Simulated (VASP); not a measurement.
# Lattice vibrations of CoSi2, part 3 of 3

Aim: the phonon dispersion and thermal properties of CoSi2. The start is a cell from a database of measured crystal structures.

VASP 6.6.1, plane waves and PAW; the level of theory is named at each step.

So far. Step 2 (Relax the host): The run ended after 3 ionic steps, 0.048 eV below its first step, once forces and stress met EDIFFG = -0.02. Step 3 (Tight relaxation): The run ended after 5 ionic steps, 0.000 eV below its first step, once forces and stress met EDIFFG = -0.002.

The database entry behind the starting cell differs from later determinations by our own check (0.1 to 0.3 % short, probably kX units), so it need not match the best structure at ambient conditions.

## Step 4: Force constants in the supercell (continued)

Level of this step: LDA, spin-polarised from a ferromagnetic start; plane waves and PAW (Co, Si) (VASP).

Parts of OUTCAR (step 4):

```text
  LATTYP: Found a face centered cubic cell.
 ALAT       =    10.5474189560

The static configuration has the point symmetry O_h .

 Found     10 irreducible k-points:

   k-points           NKPTS =     10   k-points in BZ     NKDIM =     10   number of bands    NBANDS=    114

   dimension x,y,z NGX =    48 NGY =   48 NGZ =   48
   dimension x,y,z NGXF=    96 NGYF=   96 NGZF=   96

   ENCUT  =  350.0 eV  25.72 Ry    5.07 a.u.  11.38 11.38 11.38*2*pi/ulx,y,z

   NELECT =     136.0000    total number of electrons

 E-fermi :  10.6433

 spin component 1
 k-point     1 :       0.0000    0.0000    0.0000
  band No.  band energies     occupation
    ...
     65      10.1740      1.00224
     66      10.1740      1.00224
     67      10.1761      1.00233
     68      10.1821      1.00263
     69      10.1860      1.00285
     70      11.7768     -0.00000
     71      12.3768     -0.00000
     72      12.3768     -0.00000
     73      12.3768     -0.00000
     74      13.4186     -0.00000
    ...

 k-point     2 :       0.2000    0.0000    0.0000
  band No.  band energies     occupation
    ...
     65      10.0905      1.00033
     66      10.0930      1.00035
     67      10.0961      1.00038
     68      10.5858      0.73255
     69      10.5939      0.70233
     70      11.6924     -0.00000
     71      12.4951     -0.00000
     72      12.4959     -0.00000
     73      12.4961     -0.00000
     74      12.6138     -0.00000
    ...

 k-point     3 :       0.4000    0.0000    0.0000
  band No.  band energies     occupation
    ...
     64       9.6963      1.00000
     65       9.9170      1.00000
     66       9.9176      1.00000
     67       9.9199      1.00000
     68      10.3457      1.02817
     69      11.4187     -0.00000
     70      11.4259     -0.00000
     71      12.3478     -0.00000
     72      12.3538     -0.00000
     73      12.6791     -0.00000
    ...

 k-point     4 :       0.2000    0.2000    0.0000
  band No.  band energies     occupation
    ...
     65       9.8616      1.00000
     66      10.5101      0.94743
     67      10.5160      0.93574
     68      10.5188      0.92998
     69      10.5247      0.91699
     70      11.9400     -0.00000
     71      12.3574     -0.00000
     72      12.4085     -0.00000
     73      12.4086     -0.00000
     74      12.6815     -0.00000
    ...

  energy-cutoff  :      350.00
  volume of cell :      293.34
      direct lattice vectors                 reciprocal lattice vectors
     0.000000000  5.273709478  5.273709478    -0.094809925  0.094809925  0.094809925
     5.273709478  0.000000000  5.273709478     0.094809925 -0.094809925  0.094809925
     5.273709478  5.273709478  0.000000000     0.094809925  0.094809925 -0.094809925

 POSITION                                       TOTAL-FORCE (eV/Angst)
 -----------------------------------------------------------------------------------
      0.00000      0.00000      0.00000         0.002178     -0.000792     -0.000792
      2.63685      2.63685      0.00000         0.002212     -0.000805      0.000805
      2.63685      0.00000      2.63685         0.002212      0.000805     -0.000805
      5.27371      2.63685      2.63685        -0.026484      0.018779      0.018779
      0.00000      2.63685      2.63685         0.002178      0.000792      0.000792
      2.63685      5.27371      2.63685        -0.027139      0.019672     -0.019672
      2.63685      2.63685      5.27371        -0.027139     -0.019672      0.019672
      5.27371      5.27371      5.27371        -0.026484     -0.018779     -0.018779
      3.94028      3.95528      3.95528         0.168318     -0.000000     -0.000000
      6.59214      6.59214      3.95528        -0.004715     -0.007062     -0.000058
      6.59214      3.95528      6.59214        -0.004715     -0.000058     -0.007062
      9.22899      6.59214      6.59214        -0.001082     -0.000000     -0.000000
      3.95528      6.59214      6.59214        -0.001146     -0.000000     -0.000000
      6.59214      9.22899      6.59214        -0.004715      0.000058      0.007062
      6.59214      6.59214      9.22899        -0.004715      0.007062      0.000058
      9.22899      9.22899      9.22899        -0.005744     -0.000000     -0.000000
      1.31843      1.31843      1.31843         0.000913     -0.000000     -0.000000
      3.95528      3.95528      1.31843         0.002858     -0.000440     -0.000031
      3.95528      1.31843      3.95528         0.002858     -0.000031     -0.000440
      6.59214      3.95528      3.95528        -0.023164     -0.000000     -0.000000
      1.31843      3.95528      3.95528        -0.025398      0.000000      0.000000
      3.95528      6.59214      3.95528         0.002858      0.000031      0.000440
      3.95528      3.95528      6.59214         0.002858      0.000440      0.000031
      6.59214      6.59214      6.59214        -0.006802     -0.000000     -0.000000
 -----------------------------------------------------------------------------------
    total drift:                                0.000035     -0.000001     -0.000001

  FREE ENERGIE OF THE ION-ELECTRON SYSTEM (eV)
  ---------------------------------------------------
  free  energy   TOTEN  =      -175.4110584932 eV

  energy  without entropy=     -175.4315413424  energy(sigma->0) =     -175.41788611

[...]
6.592137  6.592137  3.955282    -0.143583   -0.196110   -0.002683
      6.592137  3.955282  6.592137     0.143583   -0.044905    0.052677
      9.228992  6.592137  6.592137     0.183435    0.196110   -0.052677
      3.955282  6.592137  6.592137     0.183435    0.196110   -0.052677
      6.592137  9.228992  6.592137     0.143583   -0.044905    0.052677
      6.592137  6.592137  9.228992    -0.143583   -0.196110   -0.002683
      9.228992  9.228992  9.228992    -0.183435    0.044905    0.002683
      1.318427  1.318427  1.318427    -0.183435    0.044905    0.002683
      3.955282  3.955282  1.318427    -0.143583   -0.196110   -0.002683
      3.955282  1.318427  3.955282     0.143583   -0.044905    0.052677
      6.592137  3.955282  3.955282     0.183435    0.196110   -0.052677
      1.318427  3.955282  3.955282     0.183435    0.196110   -0.052677
      3.955282  6.592137  3.955282     0.143583   -0.044905    0.052677
      3.955282  3.955282  6.592137    -0.143583   -0.196110   -0.002683
      6.592137  6.592137  6.592137    -0.183435    0.044905    0.002683

   3 f  =   12.021138 THz    75.531036 2PiTHz  400.981994 cm-1    49.715409 meV
             X         Y         Z           dx          dy          dz
      0.000000  0.000000  0.000000     0.045218    0.017253    0.198344
      2.636855  2.636855  0.000000     0.098799   -0.023792   -0.198344
      2.636855  0.000000  2.636855    -0.098799   -0.017253    0.054272
      5.273709  2.636855  2.636855    -0.045218    0.023792   -0.054272
      0.000000  2.636855  2.636855    -0.045218    0.023792   -0.054272
      2.636855  5.273709  2.636855    -0.098799   -0.017253    0.054272
      2.636855  2.636855  5.273709     0.098799   -0.023792   -0.198344
      5.273709  5.273709  5.273709     0.045218    0.017253    0.198344
      3.955282  3.955282  3.955282    -0.163904   -0.191886    0.008349
      6.592137  6.592137  3.955282     0.172614    0.000037   -0.008349
      6.592137  3.955282  6.592137    -0.172614    0.191886    0.063027
      9.228992  6.592137  6.592137     0.163904   -0.000037   -0.063027
      3.955282  6.592137  6.592137     0.163904   -0.000037   -0.063027
      6.592137  9.228992  6.592137    -0.172614    0.191886    0.063027
      6.592137  6.592137  9.228992     0.172614    0.000037   -0.008349
      9.228992  9.228992  9.228992    -0.163904   -0.191886    0.008349
      1.318427  1.318427  1.318427    -0.163904   -0.191886    0.008349
      3.955282  3.955282  1.318427     0.172614    0.000037   -0.008349
      3.955282  1.318427  3.955282    -0.172614    0.191886    0.063027
      6.592137  3.955282  3.955282     0.163904   -0.000037   -0.063027
      1.318427  3.955282  3.955282     0.163904   -0.000037   -0.063027
      3.955282  6.592137  3.955282    -0.172614    0.191886    0.063027
      3.955282  3.955282  6.592137     0.172614    0.000037   -0.008349
      6.592137  6.592137  6.592137    -0.163904   -0.191886    0.008349

   4 f  =   12.021138 THz    75.531036 2PiTHz  400.981994 cm-1    49.715409 meV
             X         Y         Z           dx          dy          dz
      0.000000  0.000000  0.000000    -0.086617    0.067035   -0.054215
      2.636855  2.636855  0.000000     0.126184   -0.148340    0.054215
      2.636855  0.000000  2.636855    -0.126184   -0.067035   -0.045747
      5.273709  2.636855  2.636855     0.086617    0.148340    0.045747
      0.000000  2.636855  2.636855     0.086617    0.148340    0.045747
      2.636855  5.273709  2.636855    -0.126184   -0.067035   -0.045747
      2.636855  2.636855  5.273709     0.126184   -0.148340    0.054215
      5.273709  5.273709  5.273709    -0.086617    0.067035   -0.054215
      3.955282  3.955282  3.955282     0.120736   -0.020714   -0.001714
      6.592137  6.592137  3.955282    -0.012427   -0.031995    0.001714
      6.592137  3.955282  6.592137     0.012427    0.020714    0.285193
      9.228992  6.592137  6.592137    -0.120736    0.031995   -0.285193
      3.955282  6.592137  6.592137    -0.120736    0.031995   -0.285193
      6.592137  9.228992  6.592137     0.012427    0.020714    0.285193
      6.592137  6.592137  9.228992    -0.012427   -0.031995    0.001714
      9.228992  9.228992  9.228992     0.120736   -0.020714   -0.001714
      1.318427  1.318427  1.318427     0.120736   -0.020714   -0.001714
      3.955282  3.955282  1.318427    -0.012427   -0.031995    0.001714
      3.955282  1.318427  3.955282     0.012427    0.020714    0.285193
      6.592137  3.955282  3.955282    -0.120736    0.031995   -0.285193
      1.318427  3.955282  3.955282    -0.120736    0.031995   -0.285193
      3.955282  6.592137  3.955282     0.012427    0.020714    0.285193
      3.955282  3.955282  6.592137    -0.012427   -0.031995    0.001714
      6.592137  6.592137  6.592137     0.120736   -0.020714   -0.001714

   5 f  =   12.021138 THz    75.531036 2PiTHz  400.981994 cm-1    49.715409 meV
             X         Y         Z           dx          dy          dz
      0.000000  0.000000  0.000000    -0.171515    0.068852    0.059694
      2.636855  2.636855  0.000000    -0.100337   -0.002005   -0.059694
      2.636855  0.000000  2.636855     0.100337   -0.068852    0.084633
      5.273709  2.636855  2.636855     0.171515    0.002005   -0.084633
      0.000000  2.636855  2.636855     0.171515    0.002005   -0.084633
      2.636855  5.273709  2.636855     0.100337   -0.068852    0.084633
    [... 1824 further lines ...]
      3.955282  6.592137  3.955282    -0.122068    0.116114    0.046088
      3.955282  3.955282  6.592137    -0.122068    0.116114    0.046088
      6.592137  6.592137  6.592137    -0.122068    0.116114    0.046088

 ELASTIC MODULI CONTR FROM IONIC RELAXATION (kBar)
 Direction    XX          YY          ZZ          XY          YZ          ZX
 --------------------------------------------------------------------------------
 XX           0.0000      0.0000      0.0000      0.0000      0.0000      0.0000
 YY           0.0000      0.0000      0.0000      0.0000      0.0000      0.0000
 ZZ           0.0000      0.0000      0.0000      0.0000      0.0000      0.0000
 XY           0.0000      0.0000      0.0000      0.0000      0.0000      0.0000
 YZ           0.0000      0.0000      0.0000      0.0000      0.0000      0.0000
 ZX           0.0000      0.0000      0.0000      0.0000      0.0000      0.0000
 --------------------------------------------------------------------------------

[... 1 part as in an earlier step ...]

[... 7 further parts left out ...]
```

The magnetic state follows from one typed start and may not be the lowest. The last energy, forces, stress and levels in OUTCAR belong to the last displaced cell, not to the cell of POSCAR.

Numbers from this step:

```
electrons          : 136
lowest frequency   : -3.39e-6 cm⁻¹
highest frequency  : 413.8 cm⁻¹
dynamically stable : yes
zero point energy  : 55.24 meV/atom
heat capacity 300  : 20.91 J/K/mol of atoms
entropy 300        : 19.86 J/K/mol of atoms
```

No long-range dipole term. The phonon branches at the labelled points (cm⁻¹):

```
    point  branch 1  branch 2  branch 3  branch 4  branch 5  branch 6  branch 7  branch 8  branch 9
        Γ         0         0         0       345       345       345       352       352       352
        X       197       197       270       281       281       299       398       401       401
        W       208       236       236       279       281       363       363       386       414
        K       179       241       245       282       289       338       380       396       405
        Γ         0         0         0       345       345       345       352       352       352
        L       124       124       314       328       328       358       370       376       376
        U       179       241       245       282       289       338       380       396       405
        W       208       236       236       279       281       363       363       386       414
        L       124       124       314       328       328       358       370       376       376
        K       179       241       245       282       289       338       380       396       405
jump to U       179       241       245       282       289       338       380       396       405
        X       197       197       270       281       281       299       398       401       401
```

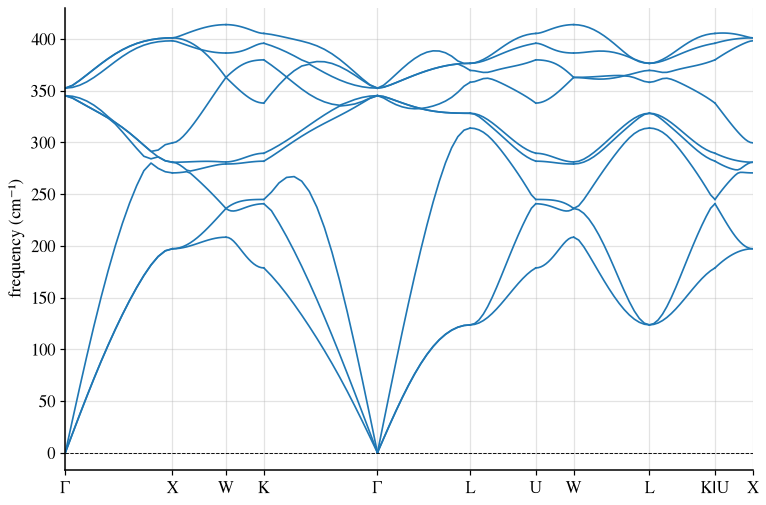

Phonon branches along the path.

The phonon density of states has structure finer than the step of the table below, so its rows give means over 25 cm⁻¹, whole bins alone (the curve runs from -26.7 to 439 cm⁻¹). Peaks (cm⁻¹: height): 173.4: 0.0198, 322.9: 0.0478, 388.3: 0.112.

The phonon density of states by frequency; means over each step:

```
frequency (cm⁻¹)  phonon density of states (states/cm⁻¹/cell)
               0                                       1.4e-5
              25                                       2.7e-4
              50                                      0.00128
              75                                      0.00302
             100                                      0.00678
             125                                       0.0152
             150                                       0.0184
             175                                       0.0187
             200                                       0.0148
             225                                      0.00863
             250                                       0.0108
             275                                       0.0315
             300                                       0.0440
             325                                       0.0440
             350                                       0.0245
             375                                       0.0636
             400                                       0.0538
             425                                       8.3e-4
```

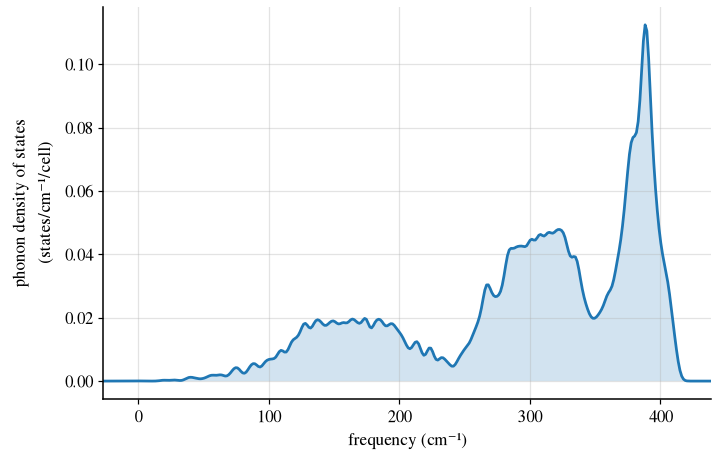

Phonon density of states against frequency.

The heat capacity at constant volume by temperature:

```
temperature (K)  heat capacity at constant volume (J/K/mol of atoms)
              0                                                    0
             50                                                 1.72
            125                                                 10.7
            175                                                 15.4
            225                                                 18.4
            300                                                 20.9
            350                                                 21.9
            400                                                 22.5
            475                                                 23.2
            525                                                 23.5
            600                                                 23.8
            650                                                 24.0
            700                                                 24.1
            775                                                 24.3
            825                                                 24.3
            875                                                 24.4
            950                                                 24.5
           1000                                                 24.5
```

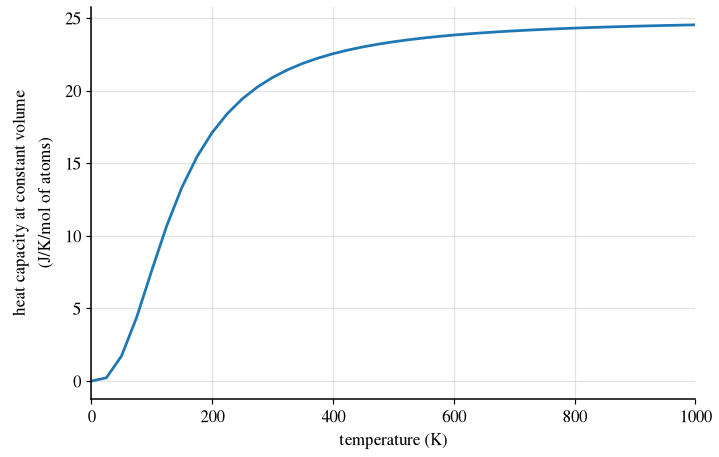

Heat capacity at constant volume, plotted against temperature.

Table of vibrational entropy by temperature:

```
temperature (K)  vibrational entropy (J/K/mol of atoms)
              0                                       0
             75                                    1.77
            150                                    7.69
            225                                    14.2
            300                                    19.9
            375                                    24.7
            450                                    28.8
            550                                    33.5
            625                                    36.5
            700                                    39.3
            775                                    41.7
            850                                    44.0
            925                                    46.0
           1000                                    47.9
```

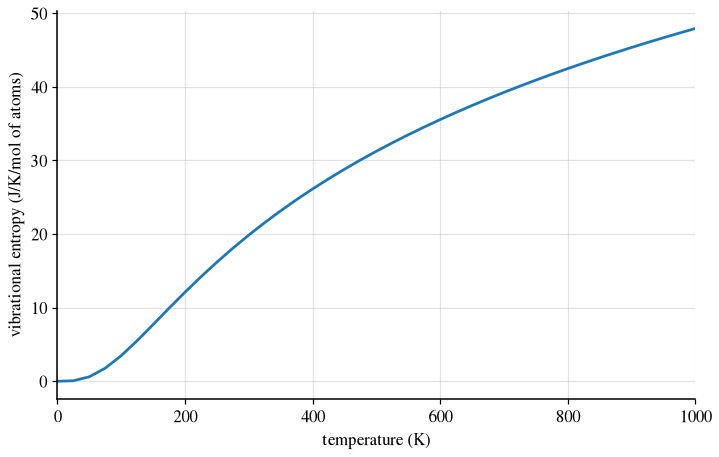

Vibrational entropy, plotted against temperature.

## Step 5: What came out

```json
{
 "highest frequency": "414 cm⁻¹",
 "lowest frequency": "-3.4e-6 cm⁻¹",
 "zero point energy": "55.2 meV/atom",
 "heat capacity 300": "20.9 J/K/mol of atoms",
 "entropy 300": "19.9 J/K/mol of atoms"
}
```

The spectrum reaches 414 cm⁻¹, and its lowest point lies at 0 cm⁻¹. No mode is imaginary, so the structure is a local minimum as far as this supercell can tell. Frequencies between the wave vectors that fit the supercell are interpolated.

Wall times of the underlying runs (VASP, LDA, spin-polarised, CoSi2, cutoff 350 eV), all on 4 MPI ranks of Intel Xeon Platinum 8259CL at 2.50GHz (Skylake/Cascade Lake), shared host:

| run | atoms | k-mesh | wall time |
| --- | --- | --- | --- |
| cell relaxation | 3 | 6×6×6 | 8.4 s |
| cell relaxation | 3 | 11×11×11 | 27 s |
| finite displacements | 24 | 5×5×5 | 19 min |

[Lines on the potential files, build, host, timing and source positions are cut from VASP's logs without a mark.]

[Logs are printed without paths, hosts, clocks, repeated set-up lines and the standing remarks that a program may print on its own settings, such as how far it seeks lower states.]

[Hosts, paths, dates, database ids (printed as entryN), source tags and the programs' standing remarks are cut or masked in the printed files.]

[Runs that stopped without an error message from VASP are left out.]
